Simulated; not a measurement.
# The complex V_C-Se_C in CaC2 (C2/m) at charge +1, part 3 of 3

One charge state (+1) of a complex in CaC2 (C2/m), run in a cell of 54 host atoms with 1 site emptied and Se put on another atom's site.

Plane-wave PAW DFT, LDA; relaxation and single points of a defect supercell at fixed charge in a uniform background.

So far. Step 3 (Single point on the relaxed structure): Under LDA at the first k-point of a 2×2×2 shifted mesh, the highest filled state is spin down, spread over 12 of 53 atoms, and the lowest empty one, 0.12 eV above it, is spin down, spread over 4 of 53 atoms.

## (5) A variation

Level of this step: plane-wave PAW DFT, LDA; relaxation of a defect supercell at fixed charge, one choice changed.

The first relaxation is repeated from another random start, with a change in its input.

qp1_M1.try1/input.yaml

```yaml
crystal:
  lattice:
    - [10.43868121, -5.57767521, -0.00361514]
    - [10.43868121, 5.57767521, -0.00361514]
    - [-2.10656509, 0.0, 6.95953574]
  atoms:
    - { symbol: Ca, position: [0.26719191, 0.26719191, 0.75337493] }
    - { symbol: Ca, position: [0.06614142, 0.06614142, 0.24662507] }
[... 4 atom lines left out ...]
    - { symbol: Ca, position: [0.26719191, 0.60052524, 0.75337493] }
[... 4 atom lines left out ...]
    - { symbol: Ca, position: [0.26719191, 0.93385858, 0.75337493] }
    - { symbol: Ca, position: [0.06614142, 0.73280809, 0.24662507] }
    - { symbol: C, position: [0.02694045, 0.69360712, 0.56588881] }
    - { symbol: C, position: [0.30639288, 0.97305955, 0.43411119] }
[... 1 atom line left out ...]
    - { symbol: C, position: [0.18311546, 0.84978213, 0.94057431] }
[... 6 atom lines left out ...]
    - { symbol: Ca, position: [0.60052524, 0.60052524, 0.75337493] }
    - { symbol: Ca, position: [0.39947476, 0.39947476, 0.24662507] }
    - { symbol: C, position: [0.36027378, 0.36027378, 0.56588881] }
    - { symbol: C, position: [0.63972622, 0.63972622, 0.43411119] }
[... 3 atom lines left out ...]
    - { symbol: Ca, position: [0.39947476, 0.73280809, 0.24662507] }
    - { symbol: Se, position: [0.36027378, 0.69360712, 0.56588881] }
[... 20 atom lines left out ...]
    - { symbol: C, position: [0.84978213, 0.84978213, 0.94057431] }
  host:
    repeats: [3, 3, 1]
    atoms:
      - { symbol: Ca, position: [0.80157573, 0.80157573, 0.75337493] }
      - { symbol: Ca, position: [0.19842427, 0.19842427, 0.24662507] }
      - { symbol: C, position: [0.08082135, 0.08082135, 0.56588881] }
      - { symbol: C, position: [0.91917865, 0.91917865, 0.43411119] }
      - { symbol: C, position: [0.45065361, 0.45065361, 0.05942569] }
      - { symbol: C, position: [0.54934639, 0.54934639, 0.94057431] }
total_charge: 1
basis:
  ecutwfc: 420
  xc_grid: 2
hamiltonian:
  xc: lda
kpoints:
  mp_grid: { grid: [1, 1, 1] }
magnetization:
  spin_polarized: true
  initial_magnetization: 1
  spin_locking: { lock_magnetization: hard }
scf:
  occupations: { method: fixed }
  max_iter: 100
output:
  forces: true
  charged_corrections:
    epsilon: [[4.48, 0.0, -0.06], [0.0, 3.83, 0.0], [-0.06, 0.0, 4.37]]
    static_epsilon: [[8.66, 0.0, 0.68], [0.0, 8.77, 0.0], [0.68, 0.0, 9.36]]
    defect_position: [0.333333, 0.666667, 0.5]
relax:
  f_tol: 0.02
  max_steps: 40
  random_displacement: { amplitude: 0.15, seed: 2677 }
```

Run with:

```console
$ dft run input.yaml --threads 4 --pin off --max-ram 6594MiB --backend cpu --events-out ev --progress --plain --runs-dir out
```

Numbers of over 12 decimals in the logs are rounded to 6 here.

Log:

```text
[... repeated set-up lines and file paths are left out, and long positions are rounded to six places ...]
The last accepted step is kept in <dir> (removed where the run ends without a failure and the disk answers)
Engine: dft, x86_64-unknown-linux-gnu
Pseudopotentials: kind: paw
Pseudopotential: Ca, paw, valence charge 10, recommended cutoff 420 eV (normal), Ca.paw
Pseudopotential: C, paw, valence charge 4, recommended cutoff 420 eV (normal), C.paw
Pseudopotential: Se, paw, valence charge 16, recommended cutoff 420 eV (normal), Se.paw
Functional definition: SPW92
  exchange = slater_x
  correlation = pw_c
Crystal: 53 atoms, lattice volume = 810.333 Å³
Basis set: ecut = 420 eV, 15815 PW (Γ), exchange–correlation on 160×160×100 points (8 copies of the dense FFT grid, shifted against one another)
Bands: 219, of which v1, the nominal top of the filled ones, is band 166 counted from 1 (165 counted from 0)
Symmetry: 1 space group operations
k-points: 1
Non-local potential: Ca, projectors of the file, l = 0: 3, l = 1: 2, l = 2: 2
Non-local potential: C, projectors of the file, l = 0: 2, l = 1: 2, l = 2: 1
Non-local potential: Se, projectors of the file, l = 0: 2, l = 1: 2, l = 2: 3, l = 3: 1
PAW form: soft (Blöchl's): semilocal exchange-correlation on the pseudo side does not see the compensation charge
PAW frozen core: Ca, regenerated for the run's functional, and the local potential with it (the file was generated under x = pbe(κ = 0.804, μ = 0.219515), c = pbe(β = 0.066725))
PAW frozen core: C, regenerated for the run's functional, and the local potential with it (the file was generated under x = pbe(κ = 0.804, μ = 0.219515), c = pbe(β = 0.066725))
[...]
SCF iter  93: F=—  HF=-45533.441233 eV  |F-HF|=—  |Δ(HF+E_count)|=   2.39e-4  Δρ=1.93e-3 (↑4.68e-6 ↓1.93e-3)  dr2=8.75e-2  dr2_m=6.93e-3  M=1.000 μB ∫|m|=1.070 μB  β_m=0.00  ethr=1.37e-5  ⟨swp⟩=1.0  Hψ=342  notcnv=0  defer=96
SCF iter  94: F=—  HF=-45533.441257 eV  |F-HF|=—  |Δ(HF+E_count)|=   2.39e-5  Δρ=3.01e-3 (↑4.68e-6 ↓3.01e-3)  dr2=2.27e-1  dr2_m=1.68e-2  M=1.000 μB ∫|m|=1.073 μB  β_m=0.00  ethr=1.37e-5  ⟨swp⟩=1.0  Hψ=342  notcnv=0  defer=96  recentre
SCF iter  95: F=—  HF=-45533.441232 eV  |F-HF|=—  |Δ(HF+E_count)|=   2.55e-5  Δρ=3.32e-3 (↑5.05e-6 ↓3.32e-3)  dr2=2.63e-1  dr2_m=2.05e-2  M=1.000 μB ∫|m|=1.074 μB  β_m=0.00  ethr=1.37e-5  ⟨swp⟩=1.0  Hψ=342  notcnv=0  defer=96
SCF iter  96: F=—  HF=-45533.441189 eV  |F-HF|=—  |Δ(HF+E_count)|=   4.32e-5  Δρ=1.80e-3 (↑5.18e-6 ↓1.80e-3)  dr2=7.44e-2  dr2_m=6.04e-3  M=1.000 μB ∫|m|=1.071 μB  β_m=0.01  ethr=1.37e-5  ⟨swp⟩=1.0  Hψ=342  notcnv=0  defer=96
SCF iter  97: F=—  HF=-45533.441190 eV  |F-HF|=—  |Δ(HF+E_count)|=   1.93e-6  Δρ=2.19e-3 (↑5.10e-6 ↓2.19e-3)  dr2=1.18e-1  dr2_m=8.88e-3  M=1.000 μB ∫|m|=1.069 μB  β_m=0.00  ethr=1.37e-5  ⟨swp⟩=1.0  Hψ=342  notcnv=0  defer=96
SCF iter  98: F=—  HF=-45533.442533 eV  |F-HF|=—  |Δ(HF+E_count)|=   1.34e-3  Δρ=1.96e-3 (↑4.69e-6 ↓1.96e-3)  dr2=9.08e-2  dr2_m=7.15e-3  M=1.000 μB ∫|m|=1.070 μB  β_m=0.00  ethr=1.37e-5  ⟨swp⟩=1.0  Hψ=788  notcnv=0
SCF iter  99: F=—  HF=-45533.442611 eV  |F-HF|=—  |Δ(HF+E_count)|=   7.80e-5  Δρ=1.75e-3 (↑4.28e-6 ↓1.75e-3)  dr2=6.94e-2  dr2_m=5.69e-3  M=1.000 μB ∫|m|=1.071 μB  β_m=0.00  ethr=1.37e-5  ⟨swp⟩=1.0  Hψ=788  notcnv=0
SCF iter 100: F=—  HF=-45533.442530 eV  |F-HF|=—  |Δ(HF+E_count)|=   8.02e-5  Δρ=1.43e-3 (↑6.14e-6 ↓1.43e-3)  dr2=4.73e-2  dr2_m=3.78e-3  M=1.000 μB ∫|m|=1.075 μB  β_m=0.00  ethr=1.37e-5  ⟨swp⟩=1.0  Hψ=788  notcnv=0
Error: did not converge after 100 iterations: dr2 = 4.73e-2 (threshold 1.00e-5), under the density mixer `msr1`, which `scf.mixing.algorithm: auto` chose by the deck's other keys (a typed `msr1` with `scf.mixing.negative_modes: turned` turns such directions [...]
```

It took 25 s on 4 threads of Intel Xeon 6975P-C (Granite Rapids), shared host; peak memory 1.2 GiB.

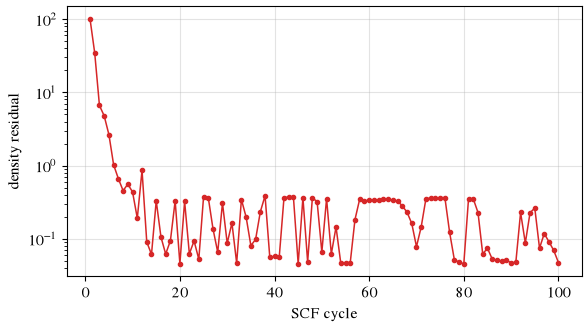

Residual by cycle in this run.

The run stopped without converging, so none of its numbers is a property of the system.

After 100 cycles the residual stands at 0.047, against 0.35 at cycle 51 and a least value of 0.045. The cap of 100 cycles in the input ended the loop.

The program's message: “Error: did not converge after 100 iterations: dr2 = 4.73e-2 (threshold 1.00e-5), under the density mixer `msr1`, which `scf.mixing.algorithm: auto` chose by the deck's other keys (a typed `msr1` with …”

What was changed: another random start.

From the caveats of place-levels on the LDA run of this state at a 2×2×2 shifted mesh, each cut to its opening words:

- charge +1 (1 μB): how wide its charge is, is not read beside other atoms or cores, and a band state would take no correction
- charge +1 (1 μB): a band-filling correction moves a carrier to the host's band edge, which changes its energy by -0.034 eV
- charge +1 (1 μB): it set out from the moments of a save, which an earlier run chose

## (6) What came out

```
charge                                                                 : +1
total moment                                                           : 1.00 μB, locked in the input
energy gained in the first finished relaxation of this state as set up : 6.15 eV, from the randomly displaced start
largest displacement from the ideal sites                              : 0.61 Å
atoms nearest to the centre                                            : Se 0.03, Ca 2.79, Ca 2.79, Ca 3.04, Ca 3.06, Ca 3.07, Ca 3.09 Å
highest filled state at the first k-point                              : spin down, spread over 12 of 53 atoms
lowest empty state at the first k-point                                : 0.12 eV above it, spin down, spread over 4 of 53 atoms
```

What this shows: At charge +1 the cell relaxes by 6.15 eV from its start (a figure that depends in part on that start) in its first finished relaxation; after the last one (LDA) atoms stand up to 0.61 Å from the ideal sites; at the first k-point the highest filled state is spread over 12 of 53 atoms and the lowest empty one lies 0.12 eV above it. place-levels (LDA) holds charge +1 at 1 μB, and puts (+1/0) at 0.00 eV (with band filling) above the valence top, with a gap of 1.93 eV. The energy fell by 6.149 eV from the randomly displaced start; against the sites as typed, Se32 ends farthest off, by 0.61 Å, once the mean shift is taken out. Under LDA at a 2×2×2 shifted mesh, the place-levels run that reads this state adds a band-filling term of -0.03 eV, which it does where it finds carriers beyond a band edge of the host. Limits: the images are only 7.3 Å apart; LDA makes the gap too small and tends to spread out bound carriers; force components of up to 0.11 eV/Å remain in a run at the final settings.

[Logs are printed without paths, hosts, clocks, repeated set-up lines and the standing remarks that a program may print on its own settings, such as how far it seeks lower states.]

[Hosts, paths, dates, database ids (printed as entryN), source tags and the programs' standing remarks are cut or masked in the printed files.]

[A defect's name tells the site on which it was built; relaxed atoms can leave that site.]

[For some hosts the program warned that the k-mesh of the response run may be too coarse for force constants and the static dielectric constant; such warnings are not shown here.]
